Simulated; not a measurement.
# Structure of Ga₂S₃

Ga₂S₃ in the monoclinic space group Cc; a = 11.438 Å, b = 6.550 Å, c = 7.126 Å and β = 121.1°. Cell and atoms were relaxed with PBE.

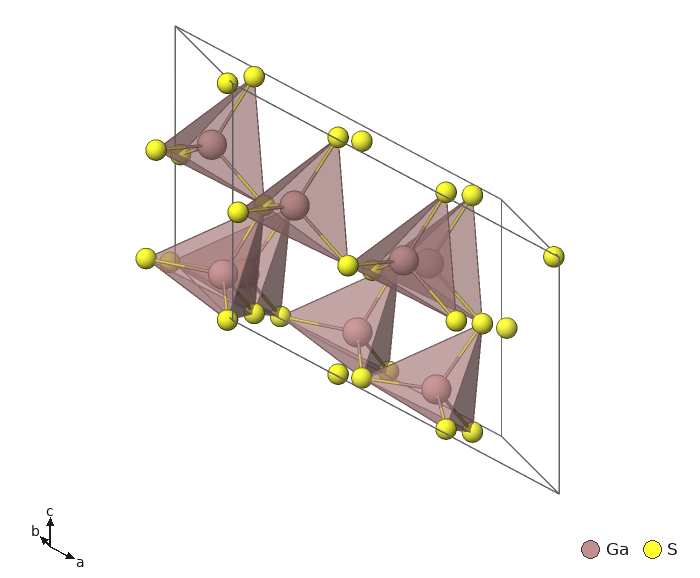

The Ga atoms sit inside the shaded polyhedra. The frame is the conventional cell. Atoms beyond the cell are drawn where they complete the neighbours of those inside.

Around each Ga lie four S, at the corners of a distorted tetrahedron, 2.22–2.36 Å away. The GaS₄ tetrahedra share corners with one another. Taken together, the bonds run through the whole crystal in three dimensions.

With 4 formula units in a cell of 457.1 Å³ the density is 3.42 g/cm³.

The run (cell relaxation, PBE, Ga2S3, 10 atoms, k-mesh 4×4×4, cutoff 420 eV) took 35 s on 8 threads of Arm Neoverse V1, shared host.
